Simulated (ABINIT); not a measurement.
## LiBr (Fm-3m): G0W0 in ABINIT against the k mesh

How does the gap of LiBr (Fm-3m) converge in the k mesh?

Calculated with ABINIT 10.8.3; PBE and many-body steps on it, plane waves.

## (1) The starting structure

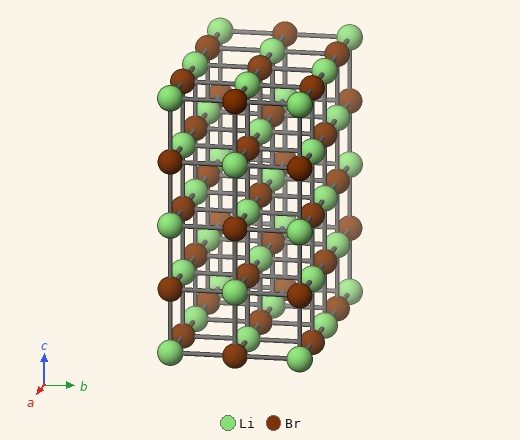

Start, viewed slightly off an axis; lithium green, bromine brown. 2×1×2 cells are drawn. This picture shows the conventional cell, with its axes. Some periodic images of atoms are drawn too.

The cell and positions come from the Crystallography Open Database and are kept as given unless a step says otherwise.

## (2) Empty states on the mesh, 4×4×4 mesh, 137 bands

This step: ABINIT 10.8.3; DFT, PBE, plane waves, norm-conserving pseudopotentials.

The sums over transitions need many empty states on a uniform mesh; this step solves for them.

Input file run.abi:

```
acell 3*1.0 Angstrom
rprim 
  0.000000000000 2.750650000000 2.750650000000
  2.750650000000 0.000000000000 2.750650000000
  2.750650000000 2.750650000000 0.000000000000
ntypat 2
znucl 3 35
natom 2
typat 1 2
xred 
  0.000000000000 0.000000000000 0.000000000000
  0.500000000000 0.500000000000 0.500000000000
pp_dirpath "pseudos"
pseudos "Li.upf, Br.upf"
ecut 33
ngkpt 4 4 4
nshiftk 1
shiftk 0 0 0
kptopt 1
chksymbreak 0
irdden 1
istwfk *1
nband 137
prtvol 0
optdriver 6
gwr_task "HDIAGO"
paral_kgb 0
occopt 1
indata_prefix "in"
outdata_prefix "out"
tmpdata_prefix "tmp"
```

On the command line:

```
OMP_NUM_THREADS=1 mpirun -n 4 abinit run.abi > log
```

Numbers of over 12 decimals in the logs are rounded to 6 here.

Log:

```text
.Version 10.8.3 of ABINIT. v10.8.2 released Aug 2026.

 Symmetries : space group Fm -3 m (#225); Bravais cF (face-center cubic)
[... echo of the input left out ...]
== DATASET  1 ==================================================================
-   mpi_nproc: 4, omp_nthreads: 1 (-1 if OMP is not activated)

--- !DatasetInfo
iteration_state: {dtset: 1, }
dimensions: {natom: 2, nkpt: 8, mband: 137, nsppol: 1, nspinor: 1, nspden: 1, mpw: 2637, }
cutoff_energies: {ecut:  33.0, pawecutdg:  -1.0, }
[...]
Direct band gap semiconductor
 Fundamental gap:     4.938 (eV)
   VBM:     0.621 (eV) at k: [ 0.0000E+00,  0.0000E+00,  0.0000E+00]
   CBM:     5.559 (eV) at k: [ 0.0000E+00,  0.0000E+00,  0.0000E+00]
 Direct gap:         4.938 (eV) at k: [ 0.0000E+00,  0.0000E+00,  0.0000E+00]

== END DATASET(S) ==============================================================
================================================================================

 -outvars: echo values of variables after computation  --------
           etotal      0.0000000000E+00
            nband         137
             nkpt           8
          spgroup         225
 [... the other variables as echoed above ...]

 Calculation completed.
```

Elapsed: 28 s, on 4 MPI ranks of Arm Neoverse V1, shared host; peak memory 1.7 GiB; 1.9 min of CPU time.

Numbers from this step:

- gap: 4.938 eV
- k of the valence top: 0, 0, 0
- k of the conduction bottom: 0, 0, 0
- least direct gap: 4.938 eV
- k points computed: 8
- lowest point of the top converged band, above the valence top: 112.4289 eV

On this mesh the gap is 4.938 eV.

The density comes from a self-consistent run that is not shown.

## (3) Empty states on the mesh, 2×2×2 mesh, 40 bands

Edit run.abi of step 2 so:

```diff
@@ -15,3 +15,3 @@
 ecut 33
-ngkpt 4 4 4
+ngkpt 2 2 2
 nshiftk 1
@@ -20,10 +20,10 @@
 chksymbreak 0
+iscf -2
 irdden 1
 istwfk *1
-nband 137
+nband 40
+nbdbuf 4
+tolwfr 1e-09
+nstep 60
 prtvol 0
-optdriver 6
-gwr_task "HDIAGO"
-paral_kgb 0
-occopt 1
 indata_prefix "in"
```

Log:

```text
.Version 10.8.3 of ABINIT. v10.8.2 released Aug 2026.

 Symmetries : space group Fm -3 m (#225); Bravais cF (face-center cubic)
[... echo of the input left out ...]
== DATASET  1 ==================================================================
-   mpi_nproc: 4, omp_nthreads: 1 (-1 if OMP is not activated)
-    --> not optimal distribution: autoparal keyword recommended in input file <--

--- !DatasetInfo
iteration_state: {dtset: 1, }
dimensions: {natom: 2, nkpt: 3, mband: 40, nsppol: 1, nspinor: 1, nspden: 1, mpw: 2637, }
cutoff_energies: {ecut:  33.0, pawecutdg:  -1.0, }
[...]
1.25034    1.25034    1.25034    1.43374    1.43374    1.43374    1.48205    1.53480
   1.53480    1.70130    1.70130    1.70130    1.73116    1.73116    1.73116    1.73982
 prteigrs : prtvol=0 or 1, do not print more k-points.

== END DATASET(S) ==============================================================
================================================================================

 -outvars: echo values of variables after computation  --------
            nband          40
             nkpt           3
          spgroup         225
 [... the other variables as echoed above ...]

 Calculation completed.
```

Wall time 3.7 s (4 MPI ranks); peak memory 0.29 GiB.

This step gave:

| Property | Result |
| --- | --- |
| gap | 4.938 eV |
| k of the valence top | 0, 0, 0 |
| k of the conduction bottom | 0, 0, 0 |
| least direct gap | 4.938 eV |
| k points computed | 3 |
| lowest point of the top converged band, above the valence top | 41.71 eV |

On this mesh the gap is 4.938 eV.

## (4) Empty states on the mesh, 6×6×6 mesh, 40 bands

Edit run.abi of step 3 so:

```diff
@@ -15,3 +15,3 @@
 ecut 33
-ngkpt 2 2 2
+ngkpt 6 6 6
 nshiftk 1
```

Log:

```text
.Version 10.8.3 of ABINIT. v10.8.2 released Aug 2026.

 Symmetries : space group Fm -3 m (#225); Bravais cF (face-center cubic)
[... echo of the input left out ...]
== DATASET  1 ==================================================================
-   mpi_nproc: 4, omp_nthreads: 1 (-1 if OMP is not activated)

--- !DatasetInfo
iteration_state: {dtset: 1, }
dimensions: {natom: 2, nkpt: 16, mband: 40, nsppol: 1, nspinor: 1, nspden: 1, mpw: 2637, }
cutoff_energies: {ecut:  33.0, pawecutdg:  -1.0, }
[...]
1.25034    1.25034    1.25034    1.43374    1.43374    1.43374    1.48205    1.53480
   1.53480    1.70130    1.70130    1.70130    1.73116    1.73116    1.73116    1.73982
 prteigrs : prtvol=0 or 1, do not print more k-points.

== END DATASET(S) ==============================================================
================================================================================

 -outvars: echo values of variables after computation  --------
            nband          40
             nkpt          16
          spgroup         225
 [... the other variables as echoed above ...]

 Calculation completed.
```

Elapsed: 9.6 s, on 4 MPI ranks; peak memory 0.31 GiB.

Numbers from this step:

* gap: 4.938 eV
* k of the valence top: 0, 0, 0
* k of the conduction bottom: 0, 0, 0
* least direct gap: 4.938 eV
* k points computed: 16
* lowest point of the top converged band, above the valence top: 41.71 eV

On this mesh the gap is 4.938 eV.

## (5) Screening, 2×2×2 mesh, 36 bands, screening to 130.6 eV

The RPA dielectric matrix is built and inverted for each q.

This step: RPA screening on PBE, plane waves, norm-conserving pseudopotentials.

Edit run.abi of step 4 so:

```diff
@@ -15,3 +15,3 @@
 ecut 33
-ngkpt 6 6 6
+ngkpt 2 2 2
 nshiftk 1
@@ -20,10 +20,11 @@
 chksymbreak 0
-iscf -2
-irdden 1
 istwfk *1
-nband 40
-nbdbuf 4
-tolwfr 1e-09
-nstep 60
-prtvol 0
+occopt 1
+irdwfk 1
+optdriver 3
+nband 36
+ecuteps 4.8
+inclvkb 2
+awtr 1
+symchi 1
 indata_prefix "in"
```

Log:

```text
.Version 10.8.3 of ABINIT. v10.8.2 released Aug 2026.

 Symmetries : space group Fm -3 m (#225); Bravais cF (face-center cubic)
[... echo of the input left out ...]
== DATASET  1 ==================================================================
-   mpi_nproc: 4, omp_nthreads: 1 (-1 if OMP is not activated)

--- !DatasetInfo
iteration_state: {dtset: 1, }
dimensions: {natom: 2, nkpt: 3, mband: 36, nsppol: 1, nspinor: 1, nspden: 1, mpw: 2637, }
cutoff_energies: {ecut:  33.0, pawecutdg:  -1.0, }
electrons: {nelect:   1.00000000E+01, charge:   0.00000000E+00, occopt:   1.00000000E+00, tsmear:   1.00000000E-02, }

 SCREENING: Calculation of the susceptibility and dielectric matrices

 Based on a program developped by R.W. Godby, V. Olevano, G. Onida, and L. Reining.
 Incorporated in ABINIT by V. Olevano, G.-M. Rignanese, and M. Torrent.
.Using double precision arithmetic ; gwpc =  8

[... cell and pseudopotentials left out ...]
--------------------------------------------------------------------------------

 ==== K-mesh for the wavefunctions ====
 Number of points in the irreducible wedge :     3
[... list of points left out ...]
 Together with 48 symmetry operations and time-reversal symmetry
 yields     8 points in the full Brillouin Zone.

 ==== Q-mesh for the screening function ====
 Number of points in the irreducible wedge :     3
[... list of points left out ...]
 Together with 48 symmetry operations and time-reversal symmetry
 yields     8 points in the full Brillouin Zone.

 setmesh: FFT mesh size selected  =    25x   25x   25
          total number of points  =        15625

 vcoul_init : cutoff-mode = AUXILIARY_FUNCTION
 q-points for optical limit:   1
     1)      0.000010    0.000020    0.000030

- screening: taking advantage of time-reversal symmetry
- Maximum band index for partially occupied states nbvw = 5
- Remaining bands to be divided among processors   nbcw = 31
- Number of bands treated by each node ~7

 Number of electrons calculated from density =   10.0000; Expected =   10.0000
 average of density, n =  0.035601
 r_s =    1.8857
 omega_plasma =   18.2008 [eV]

 calculating chi0 at frequencies [eV] :
  1    0.000000E+00    0.000000E+00
  2    0.000000E+00    1.820075E+01

--------------------------------------------------------------------------------
  q-point number  1        q = ( 0.000000, 0.000000, 0.000000) [r.l.u.]
--------------------------------------------------------------------------------
[... chi0 elements left out ...]
 For q-point:  0.000010 0.000020 0.000030
  dielectric constant =   5.1756
  dielectric constant without local fields =   6.0231

  Average fulfillment of the sum rule on Im[epsilon] for q-point    1 :     62.13  [%]
[... wings left out ...]
  q-point number  2        q = ( 0.500000, 0.000000, 0.000000) [r.l.u.]
--------------------------------------------------------------------------------
[... chi0 elements left out ...]
  Average fulfillment of the sum rule on Im[epsilon] for q-point    2 :     74.09  [%]

 [... 1 further q-points ...]
```

It took 2 s on 4 MPI ranks; peak memory 0.08 GiB; 7.7 s of CPU time.

Numbers from this step:

- ε∞ with local fields, on this mesh, along the program's q direction: 5.176
- the same without local fields: 6.023
- plasma frequency: 18.20 eV
- plane waves in the screening matrix: 137

Local fields lower ε∞ by 14 %. On a Γ-centred mesh this coarse the value itself is usually too large, while a short band sum pulls it down.

## (6) 2×2×2

This step: G0W0 on PBE, plane waves, norm-conserving pseudopotentials.

Edit run.abi of step 5 so:

```diff
@@ -23,8 +23,15 @@
 irdwfk 1
-optdriver 3
+optdriver 4
 nband 36
+gwcalctyp 0
+ecutsigx 33
+symsigma 1
+nkptgw 1
+kptgw 
+  0.0000000000 0.0000000000 0.0000000000
+bdgw 
+  3 9
 ecuteps 4.8
-inclvkb 2
-awtr 1
-symchi 1
+irdscr 1
+ppmodel 1
 indata_prefix "in"
```

Log:

```text
.Version 10.8.3 of ABINIT. v10.8.2 released Aug 2026.

 Symmetries : space group Fm -3 m (#225); Bravais cF (face-center cubic)
[... echo of the input left out ...]
== DATASET  1 ==================================================================
-   mpi_nproc: 4, omp_nthreads: 1 (-1 if OMP is not activated)

--- !DatasetInfo
iteration_state: {dtset: 1, }
dimensions: {natom: 2, nkpt: 3, mband: 36, nsppol: 1, nspinor: 1, nspden: 1, mpw: 2637, }
cutoff_energies: {ecut:  33.0, pawecutdg:  -1.0, }
electrons: {nelect:   1.00000000E+01, charge:   0.00000000E+00, occopt:   1.00000000E+00, tsmear:   1.00000000E-02, }

 SIGMA: Calculation of the GW corrections

 Based on a program developped by R.W. Godby, V. Olevano, G. Onida, and L. Reining.
 Incorporated in ABINIT by V. Olevano, G.-M. Rignanese, and M. Torrent.
.Using double precision arithmetic ; gwpc =  8

[... cell and pseudopotentials left out ...]
--------------------------------------------------------------------------------

 ==== K-mesh for the wavefunctions ====
 Number of points in the irreducible wedge :     3
[... list of points left out ...]
 Together with 48 symmetry operations and time-reversal symmetry
 yields     8 points in the full Brillouin Zone.

 ==== Q-mesh for screening function ====
 Number of points in the irreducible wedge :     3
[... list of points left out ...]
 Together with 48 symmetry operations and time-reversal symmetry
 yields     8 points in the full Brillouin Zone.

 vcoul_init : cutoff-mode = AUXILIARY_FUNCTION
 q-points for optical limit:   1
     1)      0.000010    0.000020    0.000030
 setmesh: FFT mesh size selected  =    40x   40x   40
          total number of points  =        64000

 Number of electrons calculated from density =   10.0000; Expected =   10.0000
 average of density, n =  0.035601
 r_s =    1.8857
 omega_plasma =   18.2008 [eV]

 === KS Band Gaps ===
  >>>> For spin  1
   Minimum direct gap =   4.9381 [eV], located at k-point      :   0.0000  0.0000  0.0000
   Fundamental gap    =   4.9381 [eV], Top of valence bands at :   0.0000  0.0000  0.0000
                                       Bottom of conduction at :   0.0000  0.0000  0.0000
 SIGMA fundamental parameters:
 PLASMON POLE MODEL  1
 number of plane-waves for SigmaX                 2637
 number of plane-waves for SigmaC and W            137
 number of plane-waves for wavefunctions          2637
 number of bands                                    36
 number of independent spin polarizations            1
 number of spinorial components                      1
 number of k-points in IBZ                           3
 number of q-points in IBZ                           3
 number of symmetry operations                      48
 number of k-points in BZ                            8
 number of q-points in BZ                            8
 number of frequencies for dSigma/dE                 9
 frequency step for dSigma/dE [eV]                0.25
 number of omega for Sigma on real axis              0
 max omega for Sigma on real axis  [eV]           0.00
 zcut for avoiding poles [eV]                     0.10

 EPSILON^-1 parameters (SCR file):
 dimension of the eps^-1 matrix on file            137
 dimension of the eps^-1 matrix used               137
 number of plane-waves for wavefunctions          2637
 number of bands                                    36
 number of q-points in IBZ                           3
 number of frequencies                               2
 number of real frequencies                          1
 number of imag frequencies                          1

 matrix elements of self-energy operator (all in [eV])

 Perturbative Calculation

--- !SelfEnergy_ee
iteration_state: {dtset: 1, }
kpoint     : [   0.000,    0.000,    0.000, ]
spin       : 1
KS_gap     :    4.938
QP_gap     :    6.560
Delta_QP_KS:    1.622
data: !SigmaeeData |
     Band     E0 <VxcDFT>   SigX SigC(E0)      Z dSigC/dE  Sig(E)    E-E0       E
        3   0.621 -13.263 -16.539   2.520   0.815  -0.227 -13.879  -0.616   0.005
        4   0.621 -13.263 -16.539   2.520   0.815  -0.227 -13.879  -0.616   0.005
        5   0.621 -13.263 -16.539   2.520   0.815  -0.227 -13.879  -0.616   0.005
        6   5.559  -8.313  -3.671  -3.443   0.839  -0.192  -7.307   1.006   6.566
        7  11.140  -8.289  -3.472  -3.410   0.842  -0.188  -7.104   1.185  12.325
        8  11.140  -8.289  -3.472  -3.410   0.842  -0.188  -7.104   1.185  12.325
        9  11.140  -8.289  -3.472  -3.410   0.842  -0.188  -7.104   1.185  12.325

== END DATASET(S) ==============================================================
================================================================================

 -outvars: echo values of variables after computation  --------
           etotal      0.0000000000E+00
            nband          36
             nkpt           3
          spgroup         225
 [... the other variables as echoed above ...]

 Calculation completed.
```

Wall time 2.2 s (4 MPI ranks); peak memory 0.1 GiB.

Numbers from this step:

```yaml
g0w0_gap_on_the_points_computed: 6.561 eV
starting_gap_on_the_mesh: 4.938 eV
k_of_the_valence_top: 0, 0, 0
k_of_the_conduction_bottom: 0, 0, 0
z_at_the_valence_top: 0.815
z_at_the_conduction_bottom: 0.839
least_direct_g0w0_gap_on_the_computed_points: 6.561 eV
```

## (7) Screening, 4×4×4 mesh, 36 bands, screening to 130.6 eV

This step: RPA screening on PBE, plane waves, norm-conserving pseudopotentials.

Edit run.abi of step 6 so:

```diff
@@ -15,3 +15,3 @@
 ecut 33
-ngkpt 2 2 2
+ngkpt 4 4 4
 nshiftk 1
@@ -23,15 +23,8 @@
 irdwfk 1
-optdriver 4
+optdriver 3
 nband 36
-gwcalctyp 0
-ecutsigx 33
-symsigma 1
-nkptgw 1
-kptgw 
-  0.0000000000 0.0000000000 0.0000000000
-bdgw 
-  3 9
 ecuteps 4.8
-irdscr 1
-ppmodel 1
+inclvkb 2
+awtr 1
+symchi 1
 indata_prefix "in"
```

Log:

```text
.Version 10.8.3 of ABINIT. v10.8.2 released Aug 2026.

 Symmetries : space group Fm -3 m (#225); Bravais cF (face-center cubic)
[... echo of the input left out ...]
== DATASET  1 ==================================================================
-   mpi_nproc: 4, omp_nthreads: 1 (-1 if OMP is not activated)

--- !DatasetInfo
iteration_state: {dtset: 1, }
dimensions: {natom: 2, nkpt: 8, mband: 36, nsppol: 1, nspinor: 1, nspden: 1, mpw: 2637, }
cutoff_energies: {ecut:  33.0, pawecutdg:  -1.0, }
electrons: {nelect:   1.00000000E+01, charge:   0.00000000E+00, occopt:   1.00000000E+00, tsmear:   1.00000000E-02, }

 SCREENING: Calculation of the susceptibility and dielectric matrices

 Based on a program developped by R.W. Godby, V. Olevano, G. Onida, and L. Reining.
 Incorporated in ABINIT by V. Olevano, G.-M. Rignanese, and M. Torrent.
.Using double precision arithmetic ; gwpc =  8

[... cell and pseudopotentials left out ...]
--------------------------------------------------------------------------------

 ==== K-mesh for the wavefunctions ====
 Number of points in the irreducible wedge :     8
[... list of points left out ...]
 Together with 48 symmetry operations and time-reversal symmetry
 yields    64 points in the full Brillouin Zone.

 ==== Q-mesh for the screening function ====
 Number of points in the irreducible wedge :     8
[... list of points left out ...]
 Together with 48 symmetry operations and time-reversal symmetry
 yields    64 points in the full Brillouin Zone.

 setmesh: FFT mesh size selected  =    25x   25x   25
          total number of points  =        15625

 vcoul_init : cutoff-mode = AUXILIARY_FUNCTION
 q-points for optical limit:   1
     1)      0.000010    0.000020    0.000030

- screening: taking advantage of time-reversal symmetry
- Maximum band index for partially occupied states nbvw = 5
- Remaining bands to be divided among processors   nbcw = 31
- Number of bands treated by each node ~7

 Number of electrons calculated from density =   10.0000; Expected =   10.0000
 average of density, n =  0.035601
 r_s =    1.8857
 omega_plasma =   18.2008 [eV]

 calculating chi0 at frequencies [eV] :
  1    0.000000E+00    0.000000E+00
  2    0.000000E+00    1.820075E+01

--------------------------------------------------------------------------------
  q-point number  1        q = ( 0.000000, 0.000000, 0.000000) [r.l.u.]
--------------------------------------------------------------------------------
[... chi0 elements left out ...]
 For q-point:  0.000010 0.000020 0.000030
  dielectric constant =   3.3371
  dielectric constant without local fields =   3.9480

  Average fulfillment of the sum rule on Im[epsilon] for q-point    1 :     62.81  [%]
[... wings left out ...]
  q-point number  2        q = ( 0.250000, 0.000000, 0.000000) [r.l.u.]
--------------------------------------------------------------------------------
[... chi0 elements left out ...]
  Average fulfillment of the sum rule on Im[epsilon] for q-point    2 :     81.45  [%]

 [... 6 further q-points ...]
```

Wall time 3.7 s (4 MPI ranks); peak memory 0.46 GiB.

Numbers from this step:

| Property | Result |
| --- | --- |
| ε∞ with local fields, on this mesh, along the program's q direction | 3.337 |
| the same without local fields | 3.948 |
| plasma frequency | 18.20 eV |
| plane waves in the screening matrix | 137 |

(Continued in part 2 of 2.)

[Paths, hosts, dates, memory and timing lines, banners, echoed tables and standing remarks are left out of the program output.]

[Logs are printed without paths, hosts, clocks, repeated set-up lines and the standing remarks that a program may print on its own settings, such as how far it seeks lower states.]

[Runs of the session that timed out or met a known fault of the program may be left out.]

[Hosts, paths, dates, database ids (printed as entryN), source tags and the programs' standing remarks are cut or masked in the printed files.]

[G0W0 gaps are taken among the corrected bands and points alone; a level outside them can change the order at an edge.]

[Where the unnamed code stands beside ABINIT at settings called matched, ABINIT's density can come from a denser mesh and the files from another edition; pairs whose starting gaps differed by over 0.03 eV were left out, so agreement reads better than it is.]
